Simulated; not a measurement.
# C₂H₅NSi: trial inputs and their diagnosis

Aim: try 3 inputs for C₂H₅NSi as typed, read how each ends, and find what has to change.

Computed with an electronic-structure code, Gaussian basis. Level: the settings change from run to run.

## (1) The relaxed structure

The structure was relaxed beforehand with PBE0-D4 in a triple-zeta def2 set.

SMILES `C=C1N[SiH2]1`, 9 atoms, charge 0, spin multiplicity 1.

Atoms are counted from 1 here; the program's logs count them from 0.

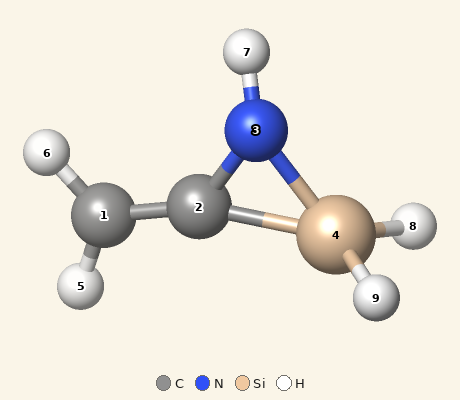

The geometry (carbon grey, nitrogen blue, silicon light orange, hydrogen white); atoms are numbered from 1 in the order of the file.

## (2) Attempt 1

Contents of in.yaml:

```yaml
crystal:
  periodic: [false, false, false]
  atoms:
    - {symbol: C, position_ang: [-0.114439, 1.187690, -1.165219]}
    - {symbol: C, position_ang: [-0.169775, 0.315710, -0.428721]}
    - {symbol: N, position_ang: [0.914129, 0.275854, 0.988620]}
    - {symbol: Si, position_ang: [-0.423432, -1.359859, 0.659155]}
    - {symbol: H, position_ang: [-0.793669, 1.232628, -1.707453]}
    - {symbol: H, position_ang: [0.766174, 2.055363, -1.261734]}
    - {symbol: H, position_ang: [1.719701, 0.164475, 0.844949]}
    - {symbol: H, position_ang: [0.076784, -2.536285, 0.039154]}
    - {symbol: H, position_ang: [-1.641930, -1.356657, 1.657154]}
basis:
  gaussian: {orbitals: def2-mTZVP}
total_charge: -1
magnetization: {spin_polarized: true, initial_magnetization: 1}
hamiltonian: {xc: {name: SVWN5}}
accuracy: high
relax: {f_tol: 0.0001, max_steps: 1}
output: {forces: true}
```

Launch:

```sh
$ dft run in.yaml --threads 2 --pin off --events-out ev --progress --plain --max-ram 4352MiB
```

What it wrote:

```text
Functional definition: SVWN5
  name "SVWN5"
  cite "Dirac, Proc. Camb. Phil. Soc. 26, 376 (1930) doi:10.1017/S0305004100016108"
  cite "Slater, Phys. Rev. 81, 385 (1951) doi:10.1103/PhysRev.81.385"
  cite "Vosko, Wilk & Nusair, Can. J. Phys. 58, 1200 (1980) doi:10.1139/p80-159"
  exchange = slater_x
  correlation = vwn5_c
2081 factors; integrals over basis functions are off by at most 2.2e-9 eV
mean field evaluation 1: about -11433.4265 eV, gradient 5.9e1 eV
mean field evaluation 2: about -11191.9110 eV, gradient 1.8e2 eV
mean field evaluation 4: about -11437.3236 eV, gradient 5.2e1 eV
mean field evaluation 8: about -11451.7115 eV, gradient 6.7e-1 eV
mean field evaluation 16: about -11451.7123 eV, gradient 4.3e-4 eV
mean field evaluation 32: about -11449.3637 eV, gradient 8.4e0 eV
mean field -11451.71226765 eV, -420.8426635869 hartree, gradient 7.1e-8 eV, S^2 0.751558; 4 other end points of the search recorded, 0 dependent functions left out
the calculation of the forces begins
reference -11451.71227126 eV, -420.8426637195 hartree; 20, 19 occupied and 74, 75 virtual orbitals, 2081 factors
relax step   1: F+E_penalty+E_count = -11451.71226765 eV  Δ(F+E_penalty+E_count) = +0.000e0 eV  max|allowed force component| = 1.969e1 eV/Å  Δτ_max = 0.0000 Å  (96 SCF iters, accepted)
Error: geometry relaxation did not converge after 1 steps: max|allowed force component| = 1.97e1 eV/Å (threshold 1.0e-4). Raise `relax.max_steps` over both its present limit and 1, loosen `relax.f_tol`, or start from a geometry closer to equilibrium. Where this run's directory can be resumed (`checkpoint.write`), a resume goes on for up to `relax.max_steps` more
```

It took 6.5 s on 2 threads of Arm Neoverse V1, shared host; peak memory 0.3 GiB.

**Diagnosis.** It stopped unconverged. The relaxation is allowed too few steps for its threshold. The start was also shaken off the relaxed geometry, so there is far to go. It also asks for charge -1 and multiplicity 2, another species or state than the molecule above. Cure: raise relax.max_steps, and set charge and spin to those of the species named.

## (3) Attempt 2

Contents of in.yaml:

```yaml
crystal:
  periodic: [false, false, false]
  atoms:
    - {symbol: C, position_ang: [-0.115228, 1.262272, -1.169947]}
    - {symbol: C, position_ang: [-0.057004, 0.315285, -0.222464]}
    - {symbol: N, position_ang: [0.818936, -0.062178, 0.893287]}
    - {symbol: Si, position_ang: [-0.483741, -1.208613, 0.701605]}
    - {symbol: H, position_ang: [-0.832416, 1.327586, -1.840480]}
    - {symbol: H, position_ang: [0.656996, 2.040769, -1.113730]}
    - {symbol: H, position_ang: [1.743284, 0.073577, 0.949944]}
    - {symbol: H, position_ang: [-0.167274, -2.577177, 0.036767]}
    - {symbol: H, position_ang: [-1.463996, -1.352749, 1.731447]}
basis:
  gaussian: {orbitals: 6-31G}
magnetization: {spin_polarized: true, initial_magnetization: 1}
hamiltonian: {xc: {name: CAM-B3LYP}}
output: {forces: true}
```

Same command.

What it wrote:

```text
Error: a molecule whose nuclei and cores have a total charge of 38 cannot have a net charge of 0 together with 1 unpaired electrons
```

Run time: 0.05 s. Hardware: 2 threads of Arm Neoverse V1, shared host.

Diagnosis: Refused before any calculation. The number of unpaired electrons doesn't fit the electron count. Its coordinates are also moved off the relaxed structure. Fix: make charge and initial_magnetization agree: an even electron count takes an even number of unpaired electrons.

## (4) Attempt 3

Contents of in.yaml:

```yaml
crystal:
  periodic: [false, false, false]
  atoms:
    - {symbol: C, position_ang: [-0.053298, 0.940765, -0.697619]}
    - {symbol: C, position_ang: [-0.039005, 0.207816, -0.134378]}
    - {symbol: N, position_ang: [0.493044, -0.034524, 0.635706]}
    - {symbol: Si, position_ang: [-0.298811, -0.888749, 0.496640]}
    - {symbol: H, position_ang: [-0.565313, 0.977604, -1.336741]}
    - {symbol: H, position_ang: [0.511855, 1.493170, -0.861424]}
    - {symbol: H, position_ang: [1.307127, 0.058055, 0.672280]}
    - {symbol: H, position_ang: [-0.126229, -1.583148, 0.020547]}
    - {symbol: H, position_ang: [-0.913698, -0.979720, 1.121672]}
basis:
  gaussian: {orbitals: aug-pcseg-2}
hamiltonian: {xc: {name: B3LYP5}, pseudopotentials: {relativity: none}}
```

Same command.

What it wrote:

```text
Functional definition: B3LYP5
  name "B3LYP5"
  cite "Stephens, Devlin, Chabalowski & Frisch, J. Phys. Chem. 98, 11623 (1994) doi:10.1021/j100096a001"
  cite "Becke, Phys. Rev. A 38, 3098 (1988) doi:10.1103/PhysRevA.38.3098"
  cite "Lee, Yang & Parr, Phys. Rev. B 37, 785 (1988) doi:10.1103/PhysRevB.37.785"
  cite "Vosko, Wilk & Nusair, Can. J. Phys. 58, 1200 (1980) doi:10.1139/p80-159"
  parameter a0 = 0.2
  parameter ax = 0.72
  parameter ac = 0.81
  exchange = (1 - a0 - ax)*slater_x + ax*b88_x + a0*exact_x
  correlation = (1 - ac)*vwn5_c + ac*lyp_c
1237 factors; their error is unknown
mean field evaluation 1: about -11418.0716 eV, gradient 1.5e2 eV
mean field evaluation 2: about -11139.8605 eV, gradient 3.0e2 eV
mean field evaluation 4: about -11455.6576 eV, gradient 1.5e1 eV
mean field evaluation 8: about -11456.0499 eV, gradient 3.0e-1 eV
mean field evaluation 16: about -11456.0721 eV, gradient 1.7e-4 eV
mean field -11456.07206510 eV, -421.0028831878 hartree, gradient 1.7e-5 eV, S^2 0.000000; 0 other end points of the search recorded, 0 dependent functions left out
reference -11456.07234782 eV, -421.0028935776 hartree; 19, 19 occupied and 284, 284 virtual orbitals, 1237 factors
Total energy: -11456.07234782 eV, -421.0028935776 hartree
```

It took 8.5 s on 2 threads of Arm Neoverse V1, shared host; peak memory 0.55 GiB.

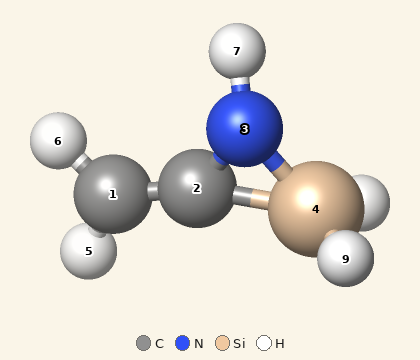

The geometry of this input.

Diagnosis: The run converged, but a converged run isn't a right one. The geometry is squeezed well below its size. The shortest distance is 0.81 Å (C1–H6), against 1.01 Å in the relaxed molecule. Its coordinates are also moved off the relaxed structure. Its energy is no property of the relaxed molecule. Fix: use the relaxed coordinates.

## (5) How the tries ended

```
attempt               level          ended                                                            cause    time
      1    SVWN5/def2-mTZVP  not converged        the relaxation is allowed too few steps for its threshold   6.5 s
      2     CAM-B3LYP/6-31G        refused  the number of unpaired electrons doesn't fit the electron count  0.05 s
      3  B3LYP5/aug-pcseg-2      converged                     the geometry is squeezed well below its size   8.5 s
```

**Reading.** 1 not converged, 1 refused, 1 converged. A refusal costs next to no computing time. The dangerous case is the input that converges on a wrong geometry, charge, spin, basis or grid: often only a look at the input shows it.
